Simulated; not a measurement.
# Electron–phonon scattering in Ba (Im-3m), part 2 of 3

The plan: relax Ba (Im-3m), check its phonons, and, if the lattice is stable, compute its Eliashberg function and ρ(T).

DFT PBE, scalar-relativistic, plane waves, PAW.

So far. Step 2 (Relaxation): The largest force is now zero by symmetry and the largest stress component 0.014 GPa, small enough for phonons. The relaxed cell has a = 5.013 Å (conventional setting).

### 3. Resistivity: q 4×4×4, k 12×12×12, scattering 16×16×16

Phonons, couplings and the Boltzmann equation in one run.

The input, input.yaml:

```yaml
crystal:
  lattice:
    - [-2.5065, 2.5065, 2.5065]
    - [2.5065, -2.5065, 2.5065]
    - [2.5065, 2.5065, -2.5065]
  atoms:
    - { symbol: Ba, position: [0.0, 0.0, 0.0] }
kpoints:
  mp_grid: { grid: [12, 12, 12] }
hamiltonian:
  xc: pbe
scf:
  occupations: { method: methfessel_paxton, width: 0.2 }
output:
  eigenvalues: true
phonons:
  method: dfpt
  qmesh: [4, 4, 4]
  temperatures: { t_max: 1000, t_step: 50 }
  qpath:
    path:
      - [[0.0, 0.0, 0.0], [0.5, -0.5, 0.5], [0.0, 0.0, 0.5], [0.0, 0.0, 0.0], [0.25, 0.25, 0.25], [0.5, -0.5, 0.5]]
      - [[0.25, 0.25, 0.25], [0.0, 0.0, 0.5]]
    npoints: 10
  electrical_resistivity:
    mesh: [16, 16, 16]
    temperatures: [20.0, 50.0, 80.0, 100.0, 150.0, 200.0, 273.0, 300.0, 400.0, 500.0, 600.0, 800.0]
  superconductivity: { mesh: [16, 16, 16] }
```

Command:

```sh
dft run input.yaml --threads 4 --pin off --max-ram 12288MiB --backend cpu --events-out ev --progress --plain --runs-dir out
```

Numbers of over 12 decimals in the logs are rounded to 6 here.

Output:

```text
[...]
Crystal: 1 atoms, lattice volume = 62.989 Å³
Basis set: ecut = 420 eV, 1253 PW (Γ), exchange–correlation on 60×60×60 points (8 copies of the dense FFT grid, shifted against one another)
Bands: 9, of which v1, the nominal top of the filled ones, is band 5 counted from 1 (4 counted from 0)
Symmetry: 48 space group operations
k-points: 72 of 1728
[...]
SCF iter   1: F=—  HF=-5949.539631 eV  |F-HF|=—  |Δ(HF+E_count)|=         —  Δρ=9.99e-4  dr2=9.52e-4  ethr=1.77e-3  ⟨swp⟩=7.2  Hψ=6064  notcnv=0
[...]
SCF iter   8: F=-5949.539649 eV  HF=-5949.539649 eV  |F-HF|=2.73e-12  |Δ(HF+E_count)|=  1.70e-10  S|Δr|=    0.00e0  Δρ=1.08e-7  dr2=5.31e-12  ethr=1.00e-12  ⟨swp⟩=6.0  Hψ=2821  notcnv=0
SCF 1 converged in 8 iterations: F = -5949.539649 eV  dr2 = 5.31e-12
[...]
NSCF: frozen V_eff on 72 k-points
[...]
DFPT response loops at q = (0, 0, 0) (fractional): preconditioner auto → Kerker (q_TF=auto, 2.008 Å⁻¹) (partly filled bands, converged f_vac=0.000); β = 1.00, the filter's whole step (`scf.mixing.beta` (0.50) is not read by the response loops under this deck's `scf.mixing.preconditioner`; to damp them name `kerker` or `kerker_dos`, under which they read `scf.mixing.beta`, and type it under 1.00, their step now; both keys bind the ground state too); Broyden in place of MSR1
[...]
SCF iter   1: F=—  HF=-5949.539631 eV  |F-HF|=—  |Δ(HF+E_count)|=         —  Δρ=9.99e-4  dr2=9.52e-4  ethr=1.77e-3  ⟨swp⟩=7.2  Hψ=6064  notcnv=0
[...]
SCF iter   8: F=-5949.539649 eV  HF=-5949.539649 eV  |F-HF|=9.09e-13  |Δ(HF+E_count)|=  1.70e-10  S|Δr|=    0.00e0  Δρ=1.08e-7  dr2=5.33e-12  ethr=1.00e-12  ⟨swp⟩=2.9  Hψ=1527  notcnv=0
SCF 2 converged in 8 iterations: F = -5949.539649 eV  dr2 = 5.33e-12
[...]
SCF converged after 8 iterations
Stability not checked: this state was not tested for a lower state beside it, because cold or Methfessel-Paxton smearing, or corrected tetrahedra, fill the levels in a way that the test cannot read (fill_not_monotonic; see scf.lower_state_search)
Free energy (F): -5949.539649 eV
[...]
Internal energy: -5949.540851 eV  (E = F + TS)
E sigma→0 (E₀):  -5949.539949 eV
Entropy (-TS):   0.001202 eV (1.202 meV/atom)
Fermi energy:    5.823469 eV
[...]
--- Band table (eV; the first three rows and the last of 72) ---
[...]
--- Phonons (Γ-DFPT): 1 representative perturbation + reference (Σ response iterations 4) ---
  ASR residual: 5.157e-5 → 0.000e0 eV/Å²; symmetrization residual: 3.790e-14 eV/Å²
  ASR residual per site (eV/Å²): 5.16e-5
  Γ frequencies (cm⁻¹): 0.00 0.00 0.00
--- Phonons (arbitrary-q DFPT): 8 irreducible q on the 4×4×4 mesh ---
  q = [0.0000, 0.0000, 0.0000] (star 1, of the zone-centre solve; hermiticity 8.05e-11, symmetrization 7.35e-10): 0.00 0.00 0.00
  q = [0.0000, 0.0000, 0.2500] (star 12, 2 solved perturbations in 1446 linear systems a pass and spin channel, the states on 936 of 1728 k-point pairs; hermiticity 3.19e-13, symmetrization 2.65e-13): 18.14 36.38 51.51
[...]
q = [0.2500, 0.2500, 0.2500] (star 2, 1 solved perturbation on 262 of 1728 k-point pairs; hermiticity 6.09e-14, symmetrization 3.06e-13): 56.09 56.09 56.09
[...]
sum rule: each row above includes the acoustic sum rule's correction from the zone centre's row sums; it moved no ω² by more than (0.32 cm⁻¹)²
  mesh force constants: q→R imaginary residual 0.00e0; ASR residual 5.157e-5 → 0.000e0 eV/Å²; symmetrization residual 6.661e-16 eV/Å²
  interpolated dispersion: 62 rows × 3 modes
  density of states and harmonic sums: on the 20×20×20 q-mesh, interpolated from the force constants of a 4×4×4 supercell (no non-analytic term)
  largest difference from the sums on the solved wave vectors: F 1.51e-2 eV, S 1.91e-5 and C_V 4.01e-6 eV/K
  zero-point energy: 0.009402 eV/cell   skipped modes (ω ≤ 0): 3   left out of the sums: 1.25e-4 of the cell's modes: C_V's classical limit lies that fraction below 3 k_B per atom; for a crystal, a wire or a layer, F and S can be off by more, and a phonons.interpolated_qmesh denser along its periods is the remedy for the sampling
--- Electrical resistivity: potentials and phonons of a 4×4×4 supercell ---
  scattering by harmonic phonons alone, with no dipole-dipole term; scattering by other electrons, impurities, surfaces and spin disorder is left out, and so is spin–orbit coupling
  the resistivity is that of a variational response, whose dependence on the energy is improved iteratively
  at the Fermi level of each mesh (of a tensor a third of its trace):
           mesh   spin    states/(eV spin)  plasma energy (eV)         λ      λ_tr    ħω_log (meV)
       16×16×16                     0.6014              2.8009    0.2379    0.2188           4.876
          8×8×8                     0.5842              2.5855    0.2245    0.2212           4.592
          4×4×4                     0.4000              2.6825    0.1285    0.1678           4.488
  resistivity on the deck's mesh, µΩ·cm:
     T (K)       trace/3  mesh converged            xx            yy            zz    lowest order   relaxation time
     20.00     7.4861e-1              no     7.4861e-1     7.4861e-1     7.4861e-1        1.0560e0         7.9454e-1
     50.00      4.1275e0              no      4.1275e0      4.1275e0      4.1275e0        4.8152e0          4.1780e0
     80.00      7.3323e0              no      7.3323e0      7.3323e0      7.3323e0        8.4102e0          7.3851e0
    100.00      9.3868e0              no      9.3868e0      9.3868e0      9.3868e0        1.0738e1          9.4434e0
    150.00      1.4426e1              no      1.4426e1      1.4426e1      1.4426e1        1.6471e1          1.4491e1
    200.00      1.9429e1              no      1.9429e1      1.9429e1      1.9429e1        2.2173e1          1.9495e1
    273.00      2.6766e1              no      2.6766e1      2.6766e1      2.6766e1        3.0558e1          2.6818e1
    300.00      2.9504e1              no      2.9504e1      2.9504e1      2.9504e1        3.3700e1          2.9545e1
    400.00      3.9804e1              no      3.9804e1      3.9804e1      3.9804e1        4.5605e1          3.9777e1
    500.00      5.0396e1              no      5.0396e1      5.0396e1      5.0396e1        5.8010e1          5.0241e1
    600.00      6.1277e1              no      6.1277e1      6.1277e1      6.1277e1        7.0904e1          6.0931e1
    800.00      8.3703e1              no      8.3703e1      8.3703e1      8.3703e1        9.8298e1          8.2767e1
  mean free path at 20 K (of a tensor a third of its trace): 535 nm by what each carries, 338 by the Fermi surface alone
  Hall coefficient in a weak field at 20 K (a third of the trace): 1.706e-9 m³/C (as a tensor it moves by 11.9 % between the two finest meshes); by each state's relaxation time: 1.864e-9 m³/C; by a constant relaxation time: 8.884e-10 m³/C
[...]
the resistivity times a path that all electrons share, by the Fermi surface of the deck's mesh alone (a third of the trace): 2.532e-15 Ω·m²
  not converged in the mesh (λ; λ_tr; the resistivity at 20 K by 21.93 %; the resistivity at 50 K by 19.63 %; the resistivity at 80 K by 19.01 %; the resistivity at 100 K by 18.74 %; the resistivity at 150 K by 18.06 %; the resistivity at 200 K by 17.31 %; the resistivity at 273 K by 16.16 %; the resistivity at 300 K by 15.72 %; the resistivity at 400 K by 14.16 %; the resistivity at 500 K by 12.71 %; the resistivity [...]
  vibrations of 64 cells: unjudged by the run; compare a larger repeat
  the changes of the potential over all sites missed a rigid shift's by 0.00 % (the site terms' by 0.01 %)
  at the force constants' own smearing the fine mesh and the k-points of their solves give squared frequencies that differ by 2.6 % of the larger at the most, at (0, 0, -0.5)
--- Superconductivity: potentials and phonons of a 4×4×4 supercell ---
           mesh         λ    ħω_log (meV)  μ* declared at (meV)
       16×16×16    0.2379           4.876                5.613
          8×8×8    0.2245           4.592                5.367
          4×4×4    0.1285           4.488                5.257
  λ by the species' shares of the modes' patterns: Ba 0.2379
  with the Fermi level up to 9.3 meV (the hardest mode) off, states and modes as they are: density of states 0.5913 to 0.6083 /eV of one spin and cell, λ 0.2318 to 0.2393
  transition temperature on the deck's mesh (K), isotropic and anisotropic, restricted to the Fermi surface (FSR) and over the full bandwidth (FBW), and the last with the density of states resolved in a narrower window:
        μ*   McMillan   Allen–Dynes      iso. FSR      iso. FBW    aniso. FSR    aniso. FBW  narrow window
      0.08      0.007         0.007    none_found    none_found    none_found    none_found     none_found
      0.10      0.001         0.001    none_found    none_found    none_found    none_found     none_found
      0.12      0.000         0.000    none_found    none_found    none_found    none_found     none_found
      0.13      0.000         0.000    none_found    none_found    none_found    none_found     none_found
      0.14      0.000         0.000    none_found    none_found    none_found    none_found     none_found
      0.16      0.000         0.000    none_found    none_found    none_found    none_found     none_found
      0.20      0.000         0.000    none_found    none_found    none_found    none_found     none_found
  none_found: no transition down to 0.1 K
  isotope coefficients −∂ln Tc/∂ln M under μ* = 0.13, the force constants as they are, of the isotropic transitions restricted to the Fermi surface and over the full bandwidth: Ba - and -
  not converged in the mesh (λ): between neighbouring meshes, the two finest first, λ moves by 5.63 % and 42.79 % and the anisotropic transition temperature over the full bandwidth at μ* = 0.13 by nothing (neither mesh has one) and nothing (neither mesh has one); converged means that the two finest part by at most 2.00 % and 5.00 %
  vibrations of 64 cells: unjudged by the run; compare a larger repeat
[...]
```

Wall time 6.8 min (4 threads of Arm Neoverse V1, shared host); peak memory 8.9 GiB.

Numbers from this step:

```yaml
zero_point_energy: 0.009402 eV/cell
share_of_imaginary_modes_in_the_plain_interpolation_between_solved_wavevectors: 0
highest_frequency_solved_or_plainly_interpolated: 75.2 cm⁻¹
debye_temperature_second_moment: 99 K
resistivity_at_300_k: 29.5 μΩ cm
coupling_constant_lambda: 0.2379
density_of_states_at_the_fermi_level: 0.6014 states/eV a spin and cell
log_mean_phonon_energy_omega_log: 4.876 meV
transport_coupling_constant_lambda_tr: 0.2188, 0.2188, 0.2188 (xx, yy, zz)
drude_plasma_energy: 2.801, 2.801, 2.801 eV (xx, yy, zz)
resistivity_times_mean_free_path: 25.32, 25.32, 25.32 × 10⁻¹⁶ Ω m² (xx, yy, zz)
second_moment_phonon_energy_omega: 5.613 meV
coupling_lambda_by_branch: 0.141, 0.0543, 0.0426 (branches by rank of frequency)
```

Resistivity, by row:

| T (K) | ρ_xx (μΩ cm) | ρ_yy | ρ_zz | ρ by Ziman's lowest order, mean | ρ by relaxation times, mean | within 2 % of the coarser mesh |
| --- | --- | --- | --- | --- | --- | --- |
| 20 | 0.7486 | 0.7486 | 0.7486 | 1.056 | 0.7945 | no |
| 50 | 4.127 | 4.127 | 4.127 | 4.815 | 4.178 | no |
| 80 | 7.332 | 7.332 | 7.332 | 8.41 | 7.385 | no |
| 100 | 9.387 | 9.387 | 9.387 | 10.74 | 9.443 | no |
| 150 | 14.43 | 14.43 | 14.43 | 16.47 | 14.49 | no |
| 200 | 19.43 | 19.43 | 19.43 | 22.17 | 19.5 | no |
| 273 | 26.77 | 26.77 | 26.77 | 30.56 | 26.82 | no |
| 300 | 29.5 | 29.5 | 29.5 | 33.7 | 29.55 | no |
| 400 | 39.8 | 39.8 | 39.8 | 45.6 | 39.78 | no |
| 500 | 50.4 | 50.4 | 50.4 | 58.01 | 50.24 | no |
| 600 | 61.28 | 61.28 | 61.28 | 70.9 | 60.93 | no |
| 800 | 83.7 | 83.7 | 83.7 | 98.3 | 82.77 | no |

By its own test the run is not converged in the mesh. λ = 0.238 and 29.5 μΩ cm at 300 K. The run's own test puts 16 % between its two finest meshes on the component of the resistivity at 300 K that moves most, so it is not converged.

### 4. Coupling and resistivity: q 4×4×4, k 16×16×16, scattering 20×20×20

The next rung changes the k mesh of the density and its response; the scattering mesh, which samples the Fermi surface.

Edit input.yaml of step 3 so:

```diff
@@ -8,3 +8,3 @@
 kpoints:
-  mp_grid: { grid: [12, 12, 12] }
+  mp_grid: { grid: [16, 16, 16] }
 hamiltonian:
@@ -25,4 +25,4 @@
   electrical_resistivity:
-    mesh: [16, 16, 16]
+    mesh: [20, 20, 20]
     temperatures: [20.0, 50.0, 80.0, 100.0, 150.0, 200.0, 273.0, 300.0, 400.0, 500.0, 600.0, 800.0]
-  superconductivity: { mesh: [16, 16, 16] }
+  superconductivity: { mesh: [20, 20, 20] }
```

Output:

```text
[...]
Crystal: 1 atoms, lattice volume = 62.989 Å³
Basis set: ecut = 420 eV, 1253 PW (Γ), exchange–correlation on 60×60×60 points (8 copies of the dense FFT grid, shifted against one another)
Bands: 9, of which v1, the nominal top of the filled ones, is band 5 counted from 1 (4 counted from 0)
Symmetry: 48 space group operations
k-points: 145 of 4096
[...]
0.14      0.000         0.000    none_found    none_found    none_found    none_found     none_found
      0.16      0.000         0.000    none_found    none_found    none_found    none_found     none_found
      0.20      0.000         0.000    none_found    none_found    none_found    none_found     none_found
  none_found: no transition down to 0.1 K
[...]
vibrations of 64 cells: unjudged by the run; compare a larger repeat
[...]
[key lines of the parts left out:]
SCF converged after 8 iterations
Free energy (F): -5949.539676 eV
Fermi energy:    5.819952 eV
```

Run time: 9.8 min. Hardware: 4 threads; peak memory 9 GiB.

Numbers from this step:

```
highest frequency, solved or plainly interpolated : 75.31 cm⁻¹
resistivity at 300 K                              : 29.45 μΩ cm
coupling constant λ                               : 0.2286
density of states at the Fermi level              : 0.5894 states/eV a spin and cell
log mean phonon energy ħω_log                     : 4.872 meV
transport coupling constant λ_tr                  : 0.2105, 0.2105, 0.2105 (xx, yy, zz)
Drude plasma energy                               : 2.789, 2.789, 2.789 eV (xx, yy, zz)
resistivity times mean free path                  : 25.6, 25.6, 25.6 × 10⁻¹⁶ Ω m² (xx, yy, zz)
second-moment phonon energy ħω₂                   : 5.61 meV
coupling λ by branch                              : 0.136, 0.0525, 0.0404 (branches by rank of frequency)
```

The Eliashberg function α²F has structure finer than the step of the table below, so its rows give means over 0.5 meV, whole bins alone (the curve runs from 0.036 to 9.30 meV). Peaks (meV: height): α²F 5.00: 0.112, 6.89: 0.163, 8.57: 0.181; α²F tr 4.49: 0.107, 6.89: 0.171, 8.57: 0.212.

Eliashberg function α²F against phonon energy; means over each step:

| phonon energy (meV) | α²F | α²F tr |
| --- | --- | --- |
| 0.5 | 2.6e-4 | 6.8e-5 |
| 1.0 | 0.00130 | 4.5e-4 |
| 1.5 | 0.00384 | 0.00170 |
| 2.0 | 0.00711 | 0.00366 |
| 2.5 | 0.0136 | 0.00804 |
| 3.0 | 0.0554 | 0.0344 |
| 3.5 | 0.0936 | 0.0717 |
| 4.0 | 0.101 | 0.0940 |
| 4.5 | 0.109 | 0.105 |
| 5.0 | 0.1000 | 0.0935 |
| 5.5 | 0.0677 | 0.0713 |
| 6.0 | 0.0654 | 0.0723 |
| 6.5 | 0.110 | 0.121 |
| 7.0 | 0.127 | 0.132 |
| 7.5 | 0.0844 | 0.0728 |
| 8.0 | 0.0789 | 0.0773 |
| 8.5 | 0.124 | 0.143 |
| 9.0 | 0.0614 | 0.0685 |

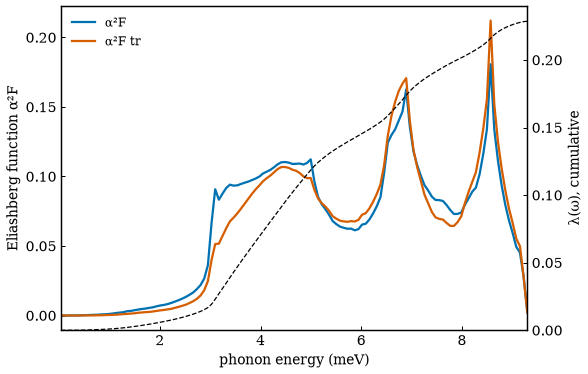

Eliashberg function α²F against phonon energy. The dashed line is the running λ.

By its own test the run is not converged in the mesh. λ = 0.229 and 29.4 μΩ cm at 300 K, against 0.238 and 29.5 in the run with q 4×4×4, k 12×12×12, scattering 16×16×16 (-3.9 % and -0.2 %).

### 5. Coupling and resistivity: q 4×4×4, k 16×16×16, scattering 28×28×28

The next rung changes the scattering mesh, which samples the Fermi surface.

Edit input.yaml of step 4 so:

```diff
@@ -25,4 +25,4 @@
   electrical_resistivity:
-    mesh: [20, 20, 20]
+    mesh: [28, 28, 28]
     temperatures: [20.0, 50.0, 80.0, 100.0, 150.0, 200.0, 273.0, 300.0, 400.0, 500.0, 600.0, 800.0]
-  superconductivity: { mesh: [20, 20, 20] }
+  superconductivity: { mesh: [28, 28, 28] }
```

Output:

```text
[...]
Crystal: 1 atoms, lattice volume = 62.989 Å³
Basis set: ecut = 420 eV, 1253 PW (Γ), exchange–correlation on 60×60×60 points (8 copies of the dense FFT grid, shifted against one another)
Bands: 9, of which v1, the nominal top of the filled ones, is band 5 counted from 1 (4 counted from 0)
Symmetry: 48 space group operations
k-points: 145 of 4096
[...]
none_found: no transition down to 0.1 K
[...]
converged in the mesh: between neighbouring meshes, the two finest first, λ moves by 0.40 % and 10.09 % and the anisotropic transition temperature over the full bandwidth at μ* = 0.13 by nothing (neither mesh has one) and nothing (neither mesh has one); converged means that the two finest part by at most 2.00 % and 5.00 %
  vibrations of 64 cells: unjudged by the run; compare a larger repeat
[...]
[key lines of the parts left out:]
SCF converged after 8 iterations
Free energy (F): -5949.539676 eV
Fermi energy:    5.819952 eV
```

Wall time 12 min (4 threads); peak memory 9 GiB.

This step gave:

- resistivity at 300 K: 29.36 μΩ cm
- coupling constant λ: 0.2295
- density of states at the Fermi level: 0.5925 states/eV a spin and cell
- log mean phonon energy ħω_log: 4.88 meV
- transport coupling constant λ_tr: 0.2111, 0.2111, 0.2111 (xx, yy, zz)
- Drude plasma energy: 2.79, 2.79, 2.79 eV (xx, yy, zz)
- resistivity times mean free path: 25.49, 25.49, 25.49 × 10⁻¹⁶ Ω m² (xx, yy, zz)
- second-moment phonon energy ħω₂: 5.627 meV
- coupling λ by branch: 0.135, 0.0529, 0.0413 (branches by rank of frequency)

By its own test the run is not converged in the mesh. λ = 0.230 and 29.4 μΩ cm at 300 K, against 0.229 and 29.4 in the run with q 4×4×4, k 16×16×16, scattering 20×20×20 (+0.4 % and -0.3 %).

(Continued in part 3 of 3.)

[Logs are printed without paths, hosts, clocks, repeated set-up lines and the standing remarks that a program may print on its own settings, such as how far it seeks lower states.]

[Hosts, paths, dates, database ids (printed as entryN), source tags and the programs' standing remarks are cut or masked in the printed files.]
